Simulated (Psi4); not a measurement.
# HNO (nitroxyl): a chain of runs

Aim: a structure relaxation (B97-3c/def2-mTZVP), then the harmonic vibrations, then the energy (SCS-MP2/aug-cc-pVDZ) of HNO (nitroxyl). 

The results are computed with Psi4 1.11.

**The experiment to reproduce.**

NIST CCCBDB quotes, for the gas: dipole moment 1.67 D.

The results are compared with them further down.

### 1 The molecule

HNO has 3 atoms, charge 0, and is taken as a singlet. As SMILES, `N=O`. The coordinates come from a GFN2-xTB relaxation. The run starts from this shape.

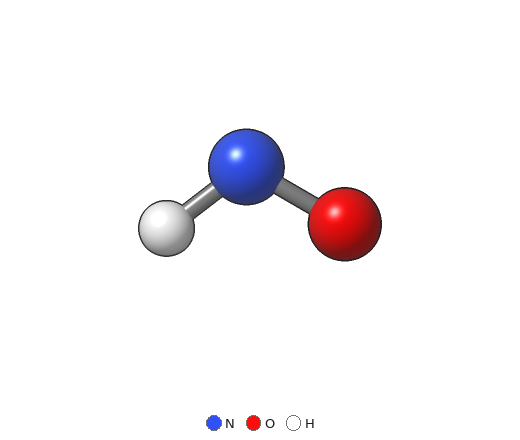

The structure, seen from a chosen angle (nitrogen blue, oxygen red, hydrogen white).

### 2 A geometry optimisation at B97-3c/def2-mTZVP (density fitting) (run 1)

Input file input.inp:

```
memory 1600 mb

molecule mol {
  N     -0.52145103     0.56166440    -0.21690276
  O      1.45240570     0.78996221     0.88089583
  H     -0.93095468    -1.35160771    -0.66401197
  units au
}

set {
  geom_maxiter 60
}

optimize('b97-3c')
print_variables()
```

On the command line:

```sh
$ psi4 -n 1 input.inp input.out
```

input.out:

```text
Psi4 1.11 release

gradient() will perform analytic gradient computation.

   => Loading Basis Set <=

    Name: DEF2-MTZVP
    Role: ORBITAL
    Keyword: BASIS

   => B973C: Empirical Dispersion <=

        s6 =       1.000000
        s8 =       1.500000
        a1 =       0.370000
        a2 =       4.100000
        s9 =       1.000000

         ---------------------------------------------------------
                                   SCF
                              RKS Reference
                        1 Threads,   1525 MiB Core
         ---------------------------------------------------------

  ==> Geometry <==

    Molecular point group: cs
    Full point group: Cs

    Geometry (in Bohr), charge = 0, multiplicity = 1:

       Center              X                  Y                   Z               Mass
    ------------   -----------------  -----------------  -----------------  -----------------
         N           -1.146445959652    -0.055877788306     0.000000000000    14.003074004430
         O            1.112030439214     0.173635567704     0.000000000000    15.994914619570
         H           -1.719608323955    -1.979336900448     0.000000000000     1.007825032230

  Running in cs symmetry.

  Rotational constants: A =     19.85348  B =      1.41292  C =      1.31904 [cm^-1]
  Rotational constants: A = 595192.29376  B =  42358.19686  C =  39543.96196 [MHz]
  Nuclear repulsion =   30.405126744918540

  Charge       = 0
  Multiplicity = 1
  Electrons    = 16
  Nalpha       = 8
  Nbeta        = 8

  ==> Algorithm <==

  SCF Algorithm Type is DF.
  DIIS enabled.
  MOM disabled.
  Fractional occupation disabled.
  Guess Type is SAD.
  Energy threshold   = 1.00e-08
  Density threshold  = 1.00e-08
  Integral threshold = 1.00e-12

  ==> Primary Basis <==

  Basis Set: DEF2-MTZVP
    Blend: DEF2-MTZVP
    Number of shells: 22
    Number of basis functions: 46
    Number of Cartesian functions: 49
    Spherical Harmonics?: true
    Max angular momentum: 2

  ==> DFT Potential <==

   => LibXC <=

    Version 7.1.2

   => Composite Functional: B973C <=

    Deriv               =              1
    GGA                 =           TRUE
    Meta                =          FALSE

    Exchange Hybrid     =          FALSE
    MP2 Hybrid          =          FALSE

   => Exchange-Correlation Functionals <=

   => LibXC Density Thresholds  <==

    XC_GGA_XC_B97_3C:  1.00E-14

   => Molecular Quadrature <=

    Radial Scheme          =       TREUTLER
    Pruning Scheme         =           NONE
    Nuclear Scheme         =       TREUTLER

    Blocking Scheme        =         OCTREE
    BS radius alpha        =              1
    Pruning alpha          =              1
    Radial Points          =             75
    Spherical Points       =            302
    Total Points           =          65775
    Total Blocks           =            540
    Max Points             =            256
    Max Functions          =             46
    Weights Tolerance      =       1.00E-15

   => Loading Basis Set <=

    Name: (DEF2-MTZVP AUX)
    Role: JKFIT
    Keyword: DF_BASIS_SCF

  ==> Integral Setup <==

  DFHelper Memory: AOs need 0.003 GiB; user supplied 1.035 GiB.
  SCF_SUBTYPE=INCORE selected. In-core MEM_DF algorithm will be used.
  Using in-core AOs.

  ==> MemDFJK: Density-Fitted J/K Matrices <==

    J tasked:                   Yes
    K tasked:                    No
    wK tasked:                   No
    Memory [MiB]:              1060
    Algorithm:                 Core
    Schwarz Cutoff:           1E-12
    Mask sparsity (%):       0.0945
    Fitting Condition:        1E-10

   => Auxiliary Basis Set <=

  Basis Set: (DEF2-MTZVP AUX)
    Blend: DEF2-UNIVERSAL-JKFIT
    Number of shells: 56
    Number of basis functions: 172
    Number of Cartesian functions: 206
    Spherical Harmonics?: true
    Max angular momentum: 4

  Cached 100.0% of DFT collocation blocks in 0.082 [GiB].

  Minimum eigenvalue in the overlap matrix is 2.8382001088E-03.
  Reciprocal condition number of the overlap matrix is 5.4136865225E-04.
    Using symmetric orthogonalization.

  ==> Pre-Iterations <==

  SCF Guess: Superposition of Atomic Densities via on-the-fly atomic UHF (no occupation information).

   -------------------------
    Irrep   Nso     Nmo
   -------------------------
     A'        34      34
     A"        12      12
   -------------------------
    Total      46      46
   -------------------------

  ==> Iterations <==

                           Total Energy        Delta E     RMS |[F,P]|

   @DF-RKS iter SAD:  -130.13324835987805   -1.30133e+02   0.00000e+00
   @DF-RKS iter   1:  -130.33810543464875   -2.04857e-01   1.22821e-02 ADIIS/DIIS
   @DF-RKS iter   2:  -130.25729753148758    8.08079e-02   1.67730e-02 ADIIS/DIIS
   @DF-RKS iter   3:  -130.41042791563544   -1.53130e-01   4.06600e-03 ADIIS/DIIS
   @DF-RKS iter   4:  -130.41619654460641   -5.76863e-03   2.51466e-03 ADIIS/DIIS
   @DF-RKS iter   5:  -130.41926340634683   -3.06686e-03   1.88833e-04 ADIIS/DIIS
   @DF-RKS iter   6:  -130.41928689785269   -2.34915e-05   2.69196e-05 DIIS
   @DF-RKS iter   7:  -130.41928732093504   -4.23082e-07   4.55779e-06 DIIS
   @DF-RKS iter   8:  -130.41928733240695   -1.14719e-08   8.69968e-07 DIIS
   @DF-RKS iter   9:  -130.41928733283842   -4.31470e-10   9.71680e-08 DIIS
   @DF-RKS iter  10:  -130.41928733284490   -6.48015e-12   1.91315e-08 DIIS
   @DF-RKS iter  11:  -130.41928733284487    2.84217e-14   7.38071e-10 DIIS
  Energy and wave function converged.

  ==> Post-Iterations <==

   Electrons on quadrature grid:
      Ntotal   =   15.9999992754 ; deviation = -7.246e-07

[... 27 lines left out ...]
    Nuclear Repulsion Energy =             30.4051267449185403
[... 2 lines left out ...]
    DFT Exchange-Correlation Energy =     -15.6512361628975025
[... 2 lines left out ...]
    Total Energy =                       -130.4192873328448741
[... 16 lines left out ...]
 Dipole Z            :          0.0000000            0.0000000            0.0000000
[... 113 lines left out ...]
	Measures of convergence in internal coordinates in au.
[... 81 lines left out ...]
    Weights Tolerance      =       1.00E-15
[... 43 lines left out ...]
   @DF-RKS iter   1:  -130.41814029758609    1.61343e-04   1.52533e-03 ADIIS/DIIS
[... 2 lines left out ...]
   @DF-RKS iter   4:  -130.41932441807998   -2.14828e-05   6.32230e-05 DIIS
[... 2 lines left out ...]
   @DF-RKS iter   7:  -130.41932684056047   -1.83073e-09   1.25810e-07 DIIS
[... 2 lines left out ...]
  Energy and wave function converged.
[... 16 lines left out ...]
    Nuclear Repulsion Energy =             30.4865254995838555
[... 2 lines left out ...]
    DFT Exchange-Correlation Energy =     -15.6530116638853283
[... 2 lines left out ...]
    Total Energy =                       -130.4193268405698234
[... 16 lines left out ...]
 Dipole Z            :          0.0000000            0.0000000            0.0000000
[... 82 lines left out ...]
	Measures of convergence in internal coordinates in au.
[... 70 lines left out ...]
    Weights Tolerance      =       1.00E-15
[... 22 lines left out ...]
   @DF-RKS iter   1:  -130.41981236940364   -1.47043e-03   6.83309e-04 ADIIS/DIIS
[... 2 lines left out ...]
   @DF-RKS iter   4:  -130.42004749950269   -1.04135e-05   2.71829e-05 DIIS
[... 2 lines left out ...]
   @DF-RKS iter   7:  -130.42004796508925   -6.71434e-10   2.75340e-08 DIIS
[... 8 lines left out ...]
    Final Occupation by Irrep:
[... 10 lines left out ...]
    One-Electron Energy =                -238.0116618609476404
[... 2 lines left out ...]
    Empirical Dispersion Energy =          -0.0086511926687188
[... 16 lines left out ...]
 Dipole X            :          0.5369081           -0.8209108           -0.2840028
[... 42 lines left out ...]
    Weights Tolerance      =       1.00E-15
[... 46 lines left out ...]
	   Step    Total Energy     Delta E     Max Force     RMS Force      Max Disp      RMS Disp
[... 85 lines left out ...]
                           Total Energy        Delta E     RMS |[F,P]|
[... 3 lines left out ...]
   @DF-RKS iter   2:  -130.42004666733177    1.99173e-06   6.87697e-05 DIIS
[... 2 lines left out ...]
   @DF-RKS iter   5:  -130.42004898254021   -2.50327e-09   2.08663e-07 DIIS
[... 2 lines left out ...]
  Energy and wave function converged.
[... 33 lines left out ...]
    Nuclear Repulsion Energy =             30.3623194645810734
[... 2 lines left out ...]
    DFT Exchange-Correlation Energy =     -15.6474926442352036
[... 2 lines left out ...]
    Total Energy =                       -130.4200489825664704
[... 16 lines left out ...]
 Dipole Z            :          0.0000000            0.0000000            0.0000000
[... 2 lines left out ...]
 ------------------------------------------------------------------------------------

	total time  =          2 seconds =       0.03 minutes

         ------------------------------------------------------------
                                   SCF GRAD
         ------------------------------------------------------------

  ==> Geometry <==

    Molecular point group: cs
    Full point group: Cs

    Geometry (in Bohr), charge = 0, multiplicity = 1:

       Center              X                  Y                   Z               Mass
    ------------   -----------------  -----------------  -----------------  -----------------
         N           -1.154192447847    -0.018329010192     0.000000000000    14.003074004430
         O            1.115246916802     0.140681379143     0.000000000000    15.994914619570
         H           -1.663023737088    -1.978045888971     0.000000000000     1.007825032230

  Nuclear repulsion =   30.362319464581073

   => Molecular Quadrature <=

    Radial Scheme          =       TREUTLER
    Pruning Scheme         =           NONE
    Nuclear Scheme         =       TREUTLER

    Blocking Scheme        =         OCTREE
    BS radius alpha        =              1
    Pruning alpha          =              1
    Radial Points          =             75
    Spherical Points       =            302
    Total Points           =          65820
    Total Blocks           =            545
    Max Points             =            256
    Max Functions          =             46
    Weights Tolerance      =       1.00E-15

  -Total Gradient:
     Atom            X                  Y                   Z
    ------   -----------------  -----------------  -----------------
       1       -0.000096164310    -0.000097303308     0.000000000000
       2        0.000039346220    -0.000004854818     0.000000000000
       3        0.000055271155     0.000110256270     0.000000000000

	total time  =          0 seconds =       0.00 minutes

    			-----------------------------------------

    			 OPTKING 3.0: for geometry optimizations

    			        with contributions from

    			-----------------------------------------

	                            ===> Fragment 1 <==

	 Z (Atomic Numbers)          Masses                          Geom
	       7.000000            14.003074         -1.15419245 -0.01832901  0.00000000
	       8.000000            15.994915          1.11524692  0.14068138  0.00000000
	       1.000000             1.007825         -1.66302374 -1.97804589  0.00000000

	 - Coordinate -           - BOHR/RAD -       - ANG/DEG -
	 R(1,2)           =         2.275003           1.203880
	 R(1,3)           =         2.024697           1.071424
	 B(2,1,3)         =         1.894784         108.563111

	        --- Internal Coordinate Step in ANG or DEG, aJ/ANG or AJ/DEG ---
	-------------------------------------------------------------------------------
	           Coordinate      Previous         Force          Change          New
	           ----------      --------        ------          ------        ------
	               R(1,2)       1.20388       -0.00035       -0.00002       1.20386
	               R(1,3)       1.07142        0.00100        0.00021       1.07163
	             B(2,1,3)     108.56311        0.00000        0.00822     108.57133
	-------------------------------------------------------------------------------

	                                 ==> Convergence Check <==

	Measures of convergence in internal coordinates in au.

	Criteria marked as inactive (o), active & met (*), and active & unmet ( ).

	----------------------------------------------------------------------------------------------
	   Step    Total Energy     Delta E     Max Force     RMS Force      Max Disp      RMS Disp
	----------------------------------------------------------------------------------------------
	  Convergence Criteria     1.00e-06 *    3.00e-04 *             o    1.20e-03 *             o
	----------------------------------------------------------------------------------------------
	     4    -130.42004898   -1.02e-06      1.21e-04 *    7.77e-05 o    3.91e-04 *    2.42e-04 o  ~
	----------------------------------------------------------------------------------------------

Next Geometry in Ang
	Fragment 1 (Ang)

	    N  -0.6107048936  -0.0096515405   0.0000000000
	    O   0.5902068276   0.0745174393   0.0000000000
	    H  -0.8801452839  -1.0468566196   0.0000000000

    Final optimized geometry and variables:
    Molecular point group: cs
    Full point group: Cs

    Geometry (in Bohr), charge = 0, multiplicity = 1:

    N           -1.154192447847    -0.018329010192     0.000000000000
    O            1.115246916802     0.140681379143     0.000000000000
    H           -1.663023737088    -1.978045888971     0.000000000000

  Variable Map:
  ----------------------------------------------------------------------------
  "B973C DISPERSION CORRECTION ENERGY" =>      -0.001597199103
  "CURRENT ENERGY"                     =>    -130.420048982566
  "CURRENT REFERENCE ENERGY"           =>    -130.420048982566
  "DD SOLVATION ENERGY"                =>       0.000000000000
  "DFT FUNCTIONAL TOTAL ENERGY"        =>    -130.411408592663
  "DFT TOTAL ENERGY"                   =>    -130.420048982566
  "DFT VV10 ENERGY"                    =>       0.000000000000
  "DFT XC ENERGY"                      =>     -15.647492644235
  "DISPERSION CORRECTION ENERGY"       =>      -0.001597199103
  "GRID ELECTRONS ALPHA"               =>       7.999999757414
  "GRID ELECTRONS BETA"                =>       7.999999757414
  "GRID ELECTRONS TOTAL"               =>      15.999999514828
  "NUCLEAR REPULSION ENERGY"           =>      30.362319464581
  "ONE-ELECTRON ENERGY"                =>    -238.002012872127
  "OPTIMIZATION ITERATIONS"            =>       4.000000000000
  "PCM POLARIZATION ENERGY"            =>       0.000000000000
  "PE ENERGY"                          =>       0.000000000000
  "SCF ITERATION ENERGY"               =>    -130.420048982566
  "SCF ITERATIONS"                     =>       7.000000000000
  "SCF TOTAL ENERGY"                   =>    -130.420048982566
  "TWO-ELECTRON ENERGY"                =>      92.875777459118
  "XC GRID RADIAL POINTS"              =>      75.000000000000
  "XC GRID SPHERICAL POINTS"           =>     302.000000000000
  "XC GRID TOTAL POINTS"               =>   65820.000000000000

  Array Variable Map:
  ----------------------------------------------------------------------------
  "-D GRADIENT"                        =>      -0.008723818297 ... 0.000000000000 3 by 3
  "B973C DISPERSION CORRECTION GRADIENT" =>      -0.000006325358 ... 0.000000000000 3 by 3
  "CURRENT DIPOLE"                     =>      -0.283793738875 ... 0.000000000000 1 by 3
  "CURRENT GRADIENT"                   =>      -0.000096164310 ... 0.000000000000 3 by 3
  "DFT TOTAL GRADIENT"                 =>      -0.000096164310 ... 0.000000000000 3 by 3
  "DISPERSION CORRECTION GRADIENT"     =>      -0.000006325358 ... 0.000000000000 3 by 3
  "SCF DIPOLE"                         =>      -0.283793738875 ... 0.000000000000 1 by 3
  "SCF TOTAL ENERGIES"                 =>    -130.419648436474 ... -130.420048982566 1 by 8
  "SCF TOTAL GRADIENT"                 =>      -0.000096164310 ... 0.000000000000 3 by 3

    Psi4 run time: 0:00:09.14

[set-up sections that repeat, and orbital energies of the middle runs, are left out above]
```

Standard output:

```text
Optimizer: Optimization complete!
```

It took 11 s on 1 thread of Intel Xeon Platinum 8375C at 2.90GHz (Ice Lake), shared host; peak memory 0.32 GiB.

The path in brief:

```tsv
step	energy from the first frame kept (eV)	largest force (eV/Å)
0	0.0000	1.0219
1	-0.0011	0.7686
2	-0.0207	0.0460
3	-0.0207	0.0070
```

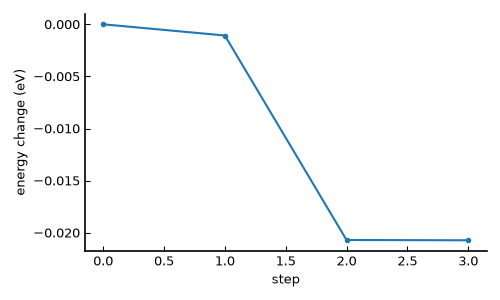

Energy along the run.

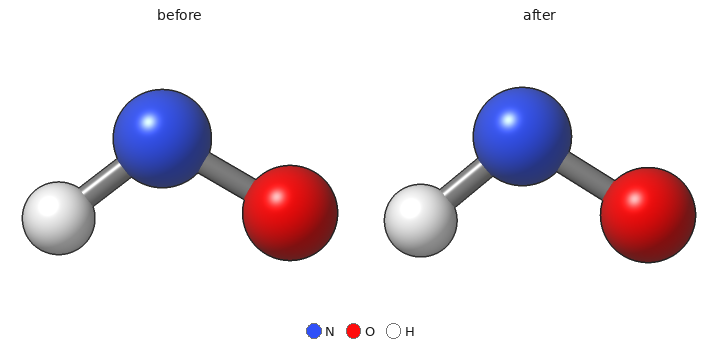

Before and after, at one scale.

After the run. Bond lengths: N1–O2 1.204 Å, N1–H3 1.071 Å. Angles: O2–N1–H3 108.6°.

[end of part 1 of 2]
